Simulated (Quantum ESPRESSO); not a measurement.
# Lattice vibrations of Pd along high-symmetry lines

Palladium (Pd) in the cubic space group Fm3̄m; a = 3.845 Å. Frequencies computed with LDA in Quantum ESPRESSO by density-functional perturbation theory on 4 × 4 × 4 wavevectors (a plane-wave cutoff of 544 eV and 16 × 16 × 16 k-points), at the computed lattice constants. The density of states beside it is slightly smoothed.

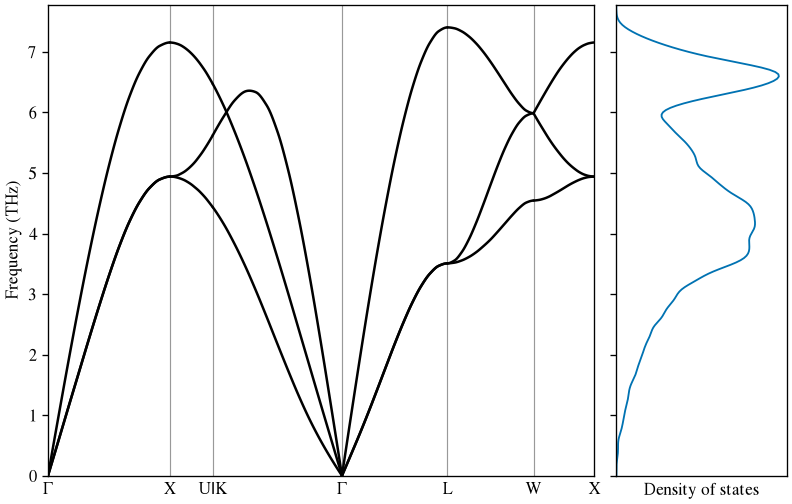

There is one atom in the primitive cell, so all three branches are acoustic. The highest frequency on these lines is 7.40 THz, at L. Half of the modes lie below 4.56 THz. Along Γ–X, for example, the two lowest branches coincide: they are the transverse acoustic pair, which reaches 4.94 THz at X. The slopes of the acoustic branches next to Γ give speeds of sound towards X of 2.6 km/s for the two transverse waves and 4.4 km/s for the longitudinal one.

| point | frequencies (THz) |
| --- | --- |
| Γ | 0.00 (3×) |
| X | 4.94 (2×), 7.16 |
| U, K | 4.43, 5.62, 6.47 |
| L | 3.51 (2×), 7.40 |
| W | 4.54, 5.99 (2×) |

Wall times in the study that this comes from, which may hold more runs than are used here (LDA, Pd, 1 atom, k-mesh 16×16×16, cutoff 40 Ry), on shared hosts:

| program | run | q-mesh | hardware | wall time |
| --- | --- | --- | --- | --- |
| Quantum ESPRESSO's pw.x | SCF | – | 4 MPI ranks of Arm Neoverse V1 | 4.1 s |
| Quantum ESPRESSO's ph.x | phonons by linear response | 4×4×4 | 4 MPI ranks of Arm Neoverse V1 | 27 min |
| Quantum ESPRESSO's matdyn.x | phonon dispersion | 4×4×4 | 1 thread of Arm Neoverse V1 | 0.47 s |

Each time is that of one step. Some steps read the files of earlier runs, which need not all be listed here.

[This study's Quantum ESPRESSO runs used version 7.5.]
